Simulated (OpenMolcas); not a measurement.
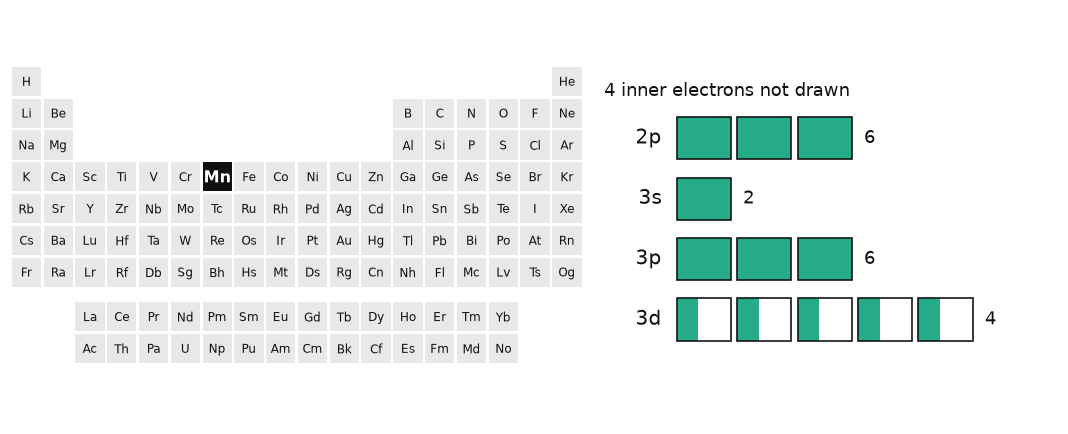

Left, the place of manganese in the periodic table; right, the outer shells of the leading configuration of the lowest level: a box for each of the 2l + 1 orbitals, shaded by the share of the shell that is filled, with the electron count at the right.

## Run report: Mn³⁺, multiconfigurational calculation (part 1 of 2)

- system: Mn³⁺, among 6 point charges of −1.5 e at 1.81 Å, trigonal prism (D3h), axial distortion 0.92, whose field is part of the energies.
- method: state-averaged CASSCF, active space 4 electrons in the shell 3d, basis ANO-RCC-VDZP, DKH2 scalar Hamiltonian, spin-orbit coupling by RASSI with atomic mean-field integrals (OpenMolcas)

### The input
```
&GATEWAY
Coord
1

Mn 0.0 0.0 0.0
Basis=ANO-RCC-VDZP
Group=NoSym
NoMove
AngMom=0.0 0.0 0.0
AMFI
XField
6 Angstrom 0
1.283700 0.000000 1.276015 -1.500000
-0.641850 1.111716 1.276015 -1.500000
-0.641850 -1.111716 1.276015 -1.500000
1.283700 0.000000 -1.276015 -1.500000
-0.641850 1.111716 -1.276015 -1.500000
-0.641850 -1.111716 -1.276015 -1.500000
&SEWARD
&RASSCF
FileOrb=start.orb
Symmetry=1
Spin=5
nActEl=4 0 0
Inactive=9
Ras2=5
CIRoot=5 5 1
SDav=5
CIMx=300
Iter=120 100
PrWF=0.3
OrbListing=Nothing
MaxOrb=0
>>> COPY $Project.JobIph JOB001
&RASSCF
FileOrb=start.orb
Symmetry=1
Spin=3
nActEl=4 0 0
Inactive=9
Ras2=5
CIRoot=45 45 1
SDav=45
CIMx=300
Iter=120 100
PrWF=0.3
OrbListing=Nothing
MaxOrb=0
>>> COPY $Project.JobIph JOB002
&RASSCF
FileOrb=start.orb
Symmetry=1
Spin=1
nActEl=4 0 0
Inactive=9
Ras2=5
CIRoot=50 50 1
SDav=50
CIMx=300
Iter=120 100
PrWF=0.3
OrbListing=Nothing
MaxOrb=0
>>> COPY $Project.JobIph JOB003
&RASSI
NrOfJobIphs=3 5 45 50
1 2 3 4 5
1 2 3 4 5 6 7 8 9 10 11 12 13 14 15 16 17 18 19 20 21 22 23 24 25 26 27
28 29 30 31 32 33 34 35 36 37 38 39 40 41 42 43 44 45
1 2 3 4 5 6 7 8 9 10 11 12 13 14 15 16 17 18 19 20 21 22 23 24 25 26 27
28 29 30 31 32 33 34 35 36 37 38 39 40 41 42 43 44 45 46 47 48 49 50
IphNames
JOB001
JOB002
JOB003
EJob
SpinOrbit
DIPRint=1.0
SOCoupling=1000.0
Subsets=2
Property=9
'ANGMOM' 1 'ANGMOM' 2 'ANGMOM' 3 'MLTPL  1' 1 'MLTPL  1' 2 'MLTPL  1' 3
'AMFI' 1 'AMFI' 2 'AMFI' 3
SOProperty=3
'ANGMOM' 1 'ANGMOM' 2 'ANGMOM' 3
```

The file start.orb holds starting orbitals from an earlier step. A driver script formed the levels outside the program, from RASSI's spin-orbit matrix and the active-space energies, averaged over the components of each term or state.

Hardware: 1 CPU thread, shared host.

Launched with:
```bash
OMP_NUM_THREADS=1 MOLCAS_MEM=1689 MOLCAS_PROJECT=a pymolcas a.inp > a.log  # once for each step of the input, in one work folder
```

### Log (extracts)
```
--- SEWARD ---
Basis set label: MN.ANO-RCC...5S4P2D1F.

      Electronic valence basis set:
      ------------------
      Associated Effective Charge  25.000000 au
      Associated Actual Charge     25.000000 au
      Nuclear Model: Point charge

      Shell  nPrim  nBasis  Cartesian Spherical Contaminant
         s      21       5        X
         p      15       4        X
         d      10       2                 X
         f       6       1                 X
                  Relativistic Douglas-Kroll-Hess integrals:
                    - DKH order of Hamiltonian: 2
                    - DKH order of Properties : 0
                  Atomic mean-field integrals
--- RASSCF ---
Wave function specifications:
      -----------------------------

      Number of closed shell electrons          18
      Number of electrons in active shells       4
      Max number of holes in RAS1 space          0
      Max nr of electrons in RAS3 space          0
      Number of inactive orbitals                9
      Number of active orbitals                  5
      Number of secondary orbitals              20
      Spin quantum number                      2.0
      State symmetry                             1
Orbital specifications:
      -----------------------

      Symmetry species                           1
                                                 a
      Frozen orbitals                            0
      Inactive orbitals                          9
      Active orbitals                            5
      RAS1 orbitals                              0
      RAS2 orbitals                              5
      RAS3 orbitals                              0
      Secondary orbitals                        20
      Deleted orbitals                           0
      Number of basis functions                 34
      Number of CSFs                             5
      Number of root(s) required                 5
      Iter CI   SX   CI       RASSCF       Energy    max ROT     max BLB   max BLB  Level Ln srch  Step   QN
          iter iter root      energy       change     param      element    value   shift minimum  type update
 Nr of preliminary CI iterations:   1
      Total energies have been shifted. Add                -1000.00 au
        1   1    8    0  -163.12690296    0.00E+00  -1.75E-01*   9  22 1 -3.59E-01*  0.10   0.00    SX    NO
        2   1    9    0  -163.28369883   -1.57E-01* -5.21E-02    8  21 1  2.16E-01*  0.37   0.00    SX    NO
        3   1    8    0  -163.30276662   -1.91E-02* -2.10E-02    9  22 1 -5.85E-02*  0.26   0.00    SX    NO
        4   1    7    0  -163.30497321   -2.21E-03* -8.58E-03    8  21 1  2.75E-02*  0.30   0.00    SX    NO
        5   1    8    0  -163.30536914   -3.96E-04* -2.46E-03    9  22 1 -1.08E-02*  0.28   0.71    QN   YES
        6   1    6    0  -163.30544817   -7.90E-05*  2.58E-04    9  22 1 -1.86E-04*  0.29   1.01    QN   YES
        7   1    5    0  -163.30544826   -9.15E-08* -9.39E-05    8  10 1 -4.56E-05   0.29   1.26    QN   YES
        8   1    4    0  -163.30544826   -7.38E-09  -1.39E-05    7  14 1  5.84E-06   0.29   0.96    QN   YES
      Convergence after  8 iterations
        9   1    4    0  -163.30544826   -1.31E-10  -1.39E-05    7  14 1  2.01E-06   0.29   0.96    QN   YES
      Natural orbitals and occupation numbers for root  1
      sym 1:   1.000000   0.000000   1.000000   1.000000   1.000000
      Natural orbitals and occupation numbers for root  2
      sym 1:   1.000000  -0.000000   1.000000   1.000000   1.000000
      Natural orbitals and occupation numbers for root  3
      sym 1:   1.000000   1.000000  -0.000000   1.000000   1.000000
::    RASSCF root number  1 Total energy:  -1163.32161325
::    RASSCF root number  2 Total energy:  -1163.32161323
::    RASSCF root number  3 Total energy:  -1163.31535214
::    RASSCF root number  4 Total energy:  -1163.28433135
::    RASSCF root number  5 Total energy:  -1163.28433135
--- RASSCF ---
Wave function specifications:
      -----------------------------

      Number of closed shell electrons          18
      Number of electrons in active shells       4
      Max number of holes in RAS1 space          0
      Max nr of electrons in RAS3 space          0
      Number of inactive orbitals                9
      Number of active orbitals                  5
      Number of secondary orbitals              20
      Spin quantum number                      1.0
      State symmetry                             1
Orbital specifications:
      -----------------------

      Symmetry species                           1
                                                 a
      Frozen orbitals                            0
      Inactive orbitals                          9
      Active orbitals                            5
      RAS1 orbitals                              0
      RAS2 orbitals                              5
      RAS3 orbitals                              0
      Secondary orbitals                        20
      Deleted orbitals                           0
      Number of basis functions                 34
      Number of CSFs                            45
      Number of root(s) required                45
      Iter CI   SX   CI       RASSCF       Energy    max ROT     max BLB   max BLB  Level Ln srch  Step   QN
          iter iter root      energy       change     param      element    value   shift minimum  type update
 Nr of preliminary CI iterations:   1
      Total energies have been shifted. Add                -1000.00 au
        1   1    7    0  -163.14232295    0.00E+00  -1.59E-02   14  27 1 -1.73E-02*  0.28   0.00    SX    NO
        2   1    8    0  -163.14352202   -1.20E-03*  3.24E-03    7  21 1 -1.90E-02*  0.26   0.00    SX    NO
        3   1    7    0  -163.14364618   -1.24E-04*  2.19E-03    8  20 1  4.30E-03*  0.27   0.00    SX    NO
        4   1    7    0  -163.14366543   -1.92E-05*  7.84E-04    9  22 1 -2.72E-03*  0.26   0.00    SX    NO
        5   1    6    0  -163.14366881   -3.38E-06*  2.62E-04    8  20 1  9.97E-04*  0.26   0.70    QN   YES
        6   1    5    0  -163.14366958   -7.74E-07*  2.11E-05    9  22 1 -2.67E-05   0.26   1.01    QN   YES
        7   1    4    0  -163.14366959   -1.91E-09   8.54E-06    9  22 1 -8.82E-06   0.26   1.36    QN   YES
      Convergence after  7 iterations
        8   1    4    0  -163.14366959   -1.61E-10   8.54E-06    7  21 1  4.60E-07   0.26   1.36    QN   YES
      Natural orbitals and occupation numbers for root  1
      sym 1:   0.998330   0.500000   0.999999   0.500000   1.001671
      Natural orbitals and occupation numbers for root  2
      sym 1:   1.001670   0.500000   0.999999   0.500000   0.998330
      Natural orbitals and occupation numbers for root  3
      sym 1:   0.995075   0.219207   0.853193   0.219419   1.713106
::    RASSCF root number  1 Total energy:  -1163.21790001
::    RASSCF root number  2 Total energy:  -1163.21790001
::    RASSCF root number  3 Total energy:  -1163.21719751
::    RASSCF root number  4 Total energy:  -1163.21719751
::    RASSCF root number  5 Total energy:  -1163.21468892
::    RASSCF root number  6 Total energy:  -1163.21220309
::    RASSCF root number  7 Total energy:  -1163.21214405
::    RASSCF root number  8 Total energy:  -1163.20673560
::    RASSCF root number  9 Total energy:  -1163.20673559
::    RASSCF root number 10 Total energy:  -1163.20418269
::    RASSCF root number 11 Total energy:  -1163.20418269
::    RASSCF root number 12 Total energy:  -1163.20367619
::    RASSCF root number 13 Total energy:  -1163.20367618
::    RASSCF root number 14 Total energy:  -1163.19576379
::    RASSCF root number 15 Total energy:  -1163.19576378
::    RASSCF root number 16 Total energy:  -1163.18896591
::    RASSCF root number 17 Total energy:  -1163.18891342
::    RASSCF root number 18 Total energy:  -1163.18891342
::    RASSCF root number 19 Total energy:  -1163.18459864
::    RASSCF root number 20 Total energy:  -1163.18446168
::    RASSCF root number 21 Total energy:  -1163.17554859
::    RASSCF root number 22 Total energy:  -1163.17389131
::    RASSCF root number 23 Total energy:  -1163.16356808
::    RASSCF root number 24 Total energy:  -1163.16353720
::    RASSCF root number 25 Total energy:  -1163.16098173
::    RASSCF root number 26 Total energy:  -1163.16098172
::    RASSCF root number 27 Total energy:  -1163.15504886
::    RASSCF root number 28 Total energy:  -1163.15504886
::    RASSCF root number 29 Total energy:  -1163.15400691
::    RASSCF root number 30 Total energy:  -1163.15400691
--- RASSCF ---
Wave function specifications:
      -----------------------------

      Number of closed shell electrons          18
      Number of electrons in active shells       4
      Max number of holes in RAS1 space          0
      Max nr of electrons in RAS3 space          0
      Number of inactive orbitals                9
      Number of active orbitals                  5
      Number of secondary orbitals              20
      Spin quantum number                      0.0
      State symmetry                             1
Orbital specifications:
      -----------------------

      Symmetry species                           1
                                                 a
      Frozen orbitals                            0
      Inactive orbitals                          9
      Active orbitals                            5
      RAS1 orbitals                              0
      RAS2 orbitals                              5
      RAS3 orbitals                              0
      Secondary orbitals                        20
      Deleted orbitals                           0
      Number of basis functions                 34
      Number of CSFs                            50
      Number of root(s) required                50
      Iter CI   SX   CI       RASSCF       Energy    max ROT     max BLB   max BLB  Level Ln srch  Step   QN
          iter iter root      energy       change     param      element    value   shift minimum  type update
 Nr of preliminary CI iterations:   1
      Total energies have been shifted. Add                -1000.00 au
        1   1    7    0  -163.06345703    0.00E+00   6.73E-03   13  26 1 -8.36E-03*  0.26   0.00    SX    NO
        2   1    8    0  -163.06375793   -3.01E-04*  1.37E-03    8  20 1 -9.79E-03*  0.25   0.00    SX    NO
        3   1    7    0  -163.06379102   -3.31E-05* -8.92E-04    8  20 1  2.38E-03*  0.25   0.00    SX    NO
        4   1    7    0  -163.06379648   -5.47E-06*  3.38E-04    9  22 1 -1.49E-03*  0.25   0.00    SX    NO
        5   1    6    0  -163.06379751   -1.03E-06* -1.11E-04    8  20 1  5.72E-04*  0.25   0.70    QN   YES
        6   1    5    0  -163.06379776   -2.52E-07*  1.25E-05    9  22 1 -1.39E-05   0.25   1.01    QN   YES
        7   1    4    0  -163.06379776   -5.99E-10   5.64E-06    9  22 1 -4.67E-06   0.25   1.40    QN   YES
      Convergence after  7 iterations
        8   1    4    0  -163.06379776   -6.03E-11   5.64E-06    8  20 1  3.29E-07   0.25   1.40    QN   YES
      Natural orbitals and occupation numbers for root  1
      sym 1:   0.999852   0.092626   0.999852   0.091774   1.815896
      Natural orbitals and occupation numbers for root  2
      sym 1:   0.999845   0.091775   0.999859   0.092625   1.815896
      Natural orbitals and occupation numbers for root  3
      sym 1:   0.997197   0.500003   1.002805   0.500002   0.999993
::    RASSCF root number  1 Total energy:  -1163.16869973
::    RASSCF root number  2 Total energy:  -1163.16869973
::    RASSCF root number  3 Total energy:  -1163.16397368
::    RASSCF root number  4 Total energy:  -1163.16397368
::    RASSCF root number  5 Total energy:  -1163.16221535
::    RASSCF root number  6 Total energy:  -1163.15642202
::    RASSCF root number  7 Total energy:  -1163.15631837
::    RASSCF root number  8 Total energy:  -1163.15624468
::    RASSCF root number  9 Total energy:  -1163.15624467
::    RASSCF root number 10 Total energy:  -1163.15405298
::    RASSCF root number 11 Total energy:  -1163.15405298
::    RASSCF root number 12 Total energy:  -1163.15155506
::    RASSCF root number 13 Total energy:  -1163.15155506
::    RASSCF root number 14 Total energy:  -1163.13696628
::    RASSCF root number 15 Total energy:  -1163.13696626
::    RASSCF root number 16 Total energy:  -1163.13511661
::    RASSCF root number 17 Total energy:  -1163.13183800
::    RASSCF root number 18 Total energy:  -1163.13183800
::    RASSCF root number 19 Total energy:  -1163.12960212
::    RASSCF root number 20 Total energy:  -1163.12949289
::    RASSCF root number 21 Total energy:  -1163.12919386
::    RASSCF root number 22 Total energy:  -1163.12919386
::    RASSCF root number 23 Total energy:  -1163.11887292
::    RASSCF root number 24 Total energy:  -1163.11887292
::    RASSCF root number 25 Total energy:  -1163.11664683
::    RASSCF root number 26 Total energy:  -1163.09982378
::    RASSCF root number 27 Total energy:  -1163.09982377
::    RASSCF root number 28 Total energy:  -1163.08277854
::    RASSCF root number 29 Total energy:  -1163.08277621
::    RASSCF root number 30 Total energy:  -1163.06894106
```

(Continued in part 2.) Outcome of the run: converged.

Time and hardware: the OpenMolcas run behind this needed 46 s of wall time on one thread (processor not recorded).
